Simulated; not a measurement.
**F2H3OSi2 radical: inputs that go wrong**

Aim: try 3 inputs for F2H3OSi2 radical as typed, read how each ends, and find what has to change.

Method: the settings change from run to run; program: unnamed code, Gaussian basis.

## Step 1: The molecule

An earlier PBE0-D4 in a triple-zeta def2 set relaxation fixed the geometry.

SMILES `F[Si](F)O[SiH3]`, 8 atoms, charge 0, spin multiplicity 2.

Atoms are counted from 1 here; the program's logs count them from 0.

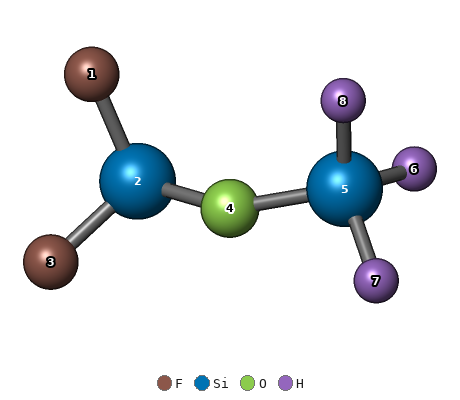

The structure; fluorine brown, silicon blue, oxygen green, hydrogen purple; atoms are numbered from 1 in the order of the file.

## Step 2: Attempt 1

Contents of in.yaml:

```yaml
crystal:
  periodic: [false, false, false]
  atoms:
    - {symbol: F, position_ang: [0.733867, -4.857880, 3.792823]}
    - {symbol: Si, position_ang: [-1.169752, -3.690503, 0.220400]}
    - {symbol: F, position_ang: [0.111925, -6.125678, -2.143241]}
    - {symbol: O, position_ang: [0.026762, -0.738505, -0.664650]}
    - {symbol: Si, position_ang: [0.019195, 2.675294, -0.587097]}
    - {symbol: H, position_ang: [-2.938611, 3.959634, 0.205289]}
    - {symbol: H, position_ang: [1.121414, 4.079590, -3.157637]}
    - {symbol: H, position_ang: [2.170387, 3.905158, 2.407898]}
basis:
  gaussian: {orbitals: pcseg-2, fitting: {mean_field: cc-pVTZ-jkfit}}
total_charge: -1
hamiltonian: {xc: {name: r2SCAN}, dispersion: d3bjatm}
accuracy: high
```

Started as:

```bash
dft run in.yaml --threads 4 --pin off --events-out ev --progress --plain --max-ram 10444MiB
```

Standard output:

```text
Functional definition: r2SCAN
  name "r2SCAN"
  cite "Furness, Kaplan, Ning, Perdew & Sun, J. Phys. Chem. Lett. 11, 8208 (2020) doi:10.1021/acs.jpclett.0c02405"
  cite "Furness, Kaplan, Ning, Perdew & Sun, J. Phys. Chem. Lett. 11, 9248 (2020) doi:10.1021/acs.jpclett.0c03077"
  parent r2scan
  parameter k0 = 0.174
  parameter k1 = 0.065
  parameter a1 = 4.9479
  exchange = r2scan_x(k0 = k0, k1 = k1, a1 = a1)
  correlation = r2scan_c
569 factors; integrals over basis functions are off by at most 8.9e-1 eV
mean field evaluation 1: about -23234.3562 eV, gradient 5.5e1 eV
mean field evaluation 2: about -22323.4363 eV, gradient 3.1e2 eV
mean field evaluation 4: about -22854.5208 eV, gradient 1.8e2 eV
mean field evaluation 8: about -23260.4376 eV, gradient 4.4e0 eV
mean field evaluation 16: about -23260.7305 eV, gradient 1.3e-1 eV
mean field evaluation 32: about -23260.7365 eV, gradient 2.9e-1 eV
mean field evaluation 64: about -23250.2429 eV, gradient 4.3e1 eV
mean field evaluation 96: about -23260.0867 eV, gradient 1.2e1 eV
mean field evaluation 128: about -23260.7365 eV, gradient 1.9e-1 eV
mean field evaluation 160: about -23260.9264 eV, gradient 9.8e-2 eV
mean field evaluation 192: about -23248.3446 eV, gradient 4.2e1 eV
mean field evaluation 224: about -23258.6988 eV, gradient 1.4e1 eV
mean field evaluation 256: about -23260.5821 eV, gradient 6.8e0 eV
mean field evaluation 288: about -23260.8271 eV, gradient 1.8e0 eV
mean field evaluation 320: about -23260.8747 eV, gradient 2.8e0 eV
mean field evaluation 352: about -23260.0162 eV, gradient 1.2e1 eV
mean field evaluation 384: about -23260.8841 eV, gradient 3.9e0 eV
mean field evaluation 416: about -23260.8762 eV, gradient 1.2e0 eV
mean field evaluation 448: about -23260.4940 eV, gradient 6.5e0 eV
mean field evaluation 480: about -23260.9259 eV, gradient 3.4e-2 eV
mean field evaluation 512: about -23260.9232 eV, gradient 6.9e-2 eV
mean field evaluation 544: about -23260.9052 eV, gradient 2.8e-1 eV
Error: SIGTERM received: run cancelled behind 556 evaluations of the mean field
```

Run time: 91 s. Hardware: 4 threads of Arm Neoverse V2, shared host.

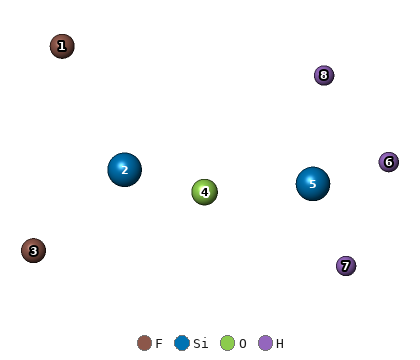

The geometry of this input.

What is wrong: The run hit its time limit. The geometry is stretched to more than twice its size. The shortest distance is 3.13 Å (Si5–H7), against 1.48 Å in the relaxed molecule. It also asks for charge -1 and multiplicity 1, another species or state than the molecule above. Its coordinates are also moved off the relaxed structure (shortest distance 3.13 Å, against 1.48 Å), and have to be restored too. Fix: use the relaxed coordinates, and set charge and spin to those of the species named.

## Step 3: Attempt 2

Contents of in.yaml:

```yaml
crystal:
  periodic: [true, true, true]
  atoms:
    - {symbol: F, position_ang: [0.240733, -2.108256, 1.523078]}
    - {symbol: Si, position_ang: [-0.441253, -1.746810, 0.133022]}
    - {symbol: F, position_ang: [0.105559, -2.791808, -0.928441]}
    - {symbol: O, position_ang: [0.015176, -0.276688, -0.329330]}
    - {symbol: Si, position_ang: [0.037403, 1.359910, -0.148374]}
    - {symbol: H, position_ang: [-1.326871, 1.837794, 0.186579]}
    - {symbol: H, position_ang: [0.483253, 1.949098, -1.431453]}
    - {symbol: H, position_ang: [0.978100, 1.719860, 0.939217]}
basis:
  gaussian: {orbitals: aug-pcseg-2, final_grid: {core_spheres: 20, valence_spheres: 16, degree: 47}}
total_charge: -1
magnetization: {spin_polarized: true, initial_magnetization: 0}
hamiltonian: {xc: {name: B2PLYP}}
output: {forces: true}
```

Same command.

Standard output:

```text
Error: YAML parse error: error: line 2 column 3: crystal: missing field `lattice` (a structure is typed as `lattice` and `atoms`, a molecule's as `atoms` in Å alone, or read from a run's directory, `checkpoint`)
 --> <input>:2:3
  |
1 | crystal:
2 |   periodic: [true, true, true]
  |   ^ crystal: missing field `lattice` (a structure is typed as `lattice` and `atoms`, a molecule's as `atoms` in Å alone, or read from a run's directory, `checkpoint`)
3 |   atoms:
4 |     - {symbol: F, position_ang: [0.240733, -2.108256, 1.523078]}
  |
```

Wall time 0.05 s (4 threads of Arm Neoverse V2, shared host).

**Diagnosis.** Refused before any calculation. The molecule is marked periodic without a cell. It also asks for charge -1 and multiplicity 1, another species or state than the molecule above. Fix: set periodic to false, or give a lattice, and set charge and spin to those of the species named.

## Step 4: Attempt 3

Contents of in.yaml:

```yaml
crystal:
  periodic: [false, false, false]
  atoms:
    - {symbol: F, position_ang: [0.240733, -2.108256, 1.523078]}
    - {symbol: Si, position_ang: [-0.441253, -1.746810, 0.133022]}
    - {symbol: F, position_ang: [0.105559, -2.791808, -0.928441]}
    - {symbol: O, position_ang: [0.015176, -0.276688, -0.329330]}
    - {symbol: Si, position_ang: [0.037403, 1.359910, -0.148374]}
    - {symbol: H, position_ang: [-1.326871, 1.837794, 0.186579]}
    - {symbol: H, position_ang: [1.028100, 1.719860, 1.239217]}
    - {symbol: H, position_ang: [0.978100, 1.719860, 0.939217]}
basis:
  gaussian: {orbitals: STO-3G}
magnetization: {spin_polarized: true, initial_magnetization: 1}
hamiltonian: {xc: {name: PBE}, dispersion: d3bjatm}
```

Same command.

Standard output:

```text
Functional definition: PBE
  name "PBE"
  cite "Perdew, Burke & Ernzerhof, Phys. Rev. Lett. 77, 3865 (1996) doi:10.1103/PhysRevLett.77.3865"
  parent pbe
  parameter kappa = 0.804
  parameter beta = 0.06672455060314922
  exchange = pbe_x(kappa = kappa, mu = beta*pi^2/3)
  correlation = pbe_c(beta = beta)
446 factors; integrals over basis functions are off by at most 3.2e-5 eV
mean field evaluation 1: about -22956.2395 eV, gradient 2.0e1 eV
mean field evaluation 2: about -22941.8364 eV, gradient 5.7e1 eV
mean field evaluation 4: about -22959.1141 eV, gradient 3.8e0 eV
mean field evaluation 8: about -22959.1827 eV, gradient 4.7e-2 eV
mean field evaluation 16: about -22959.1827 eV, gradient 2.1e-5 eV
mean field -22959.18273938 eV, -843.7344033794 hartree, gradient 2.1e-5 eV, S^2 0.750917; 0 other end points of the search recorded, 0 dependent functions left out
reference -22959.18275758 eV, -843.7344040480 hartree; 29, 28 occupied and 7, 8 virtual orbitals, 446 factors
Total energy: -22959.33923897 eV, -843.7401546331 hartree
```

Wall time 0.5 s (4 threads of Arm Neoverse V2, shared host).

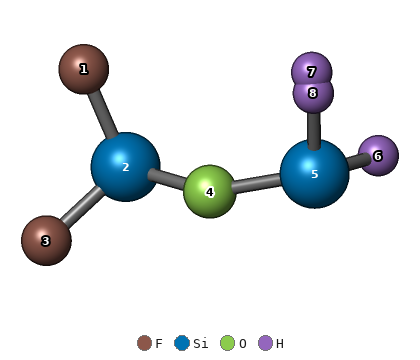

The geometry of this input.

What is wrong: The run converged, but a converged run isn't a right one. One atom was put on top of another. The shortest distance is 0.30 Å (H7–H8), against 1.48 Å in the relaxed molecule. Its energy is no property of the relaxed molecule. Fix: restore the atom's position.

## Step 5: Summary

| attempt | level | ended | cause | time |
| --- | --- | --- | --- | --- |
| 1 | r2SCAN/pcseg-2 | timeout | the geometry is stretched to more than twice its size | 91 s |
| 2 | B2PLYP/aug-pcseg-2 | refused | the molecule is marked periodic without a cell | 0.05 s |
| 3 | PBE/STO-3G | converged | one atom was put on top of another | 0.5 s |

1 timeout, 1 refused, 1 converged. A refusal costs next to no computing time. The dangerous case is the input that converges on a wrong geometry, charge, spin, basis or grid: often only a look at the input shows it.
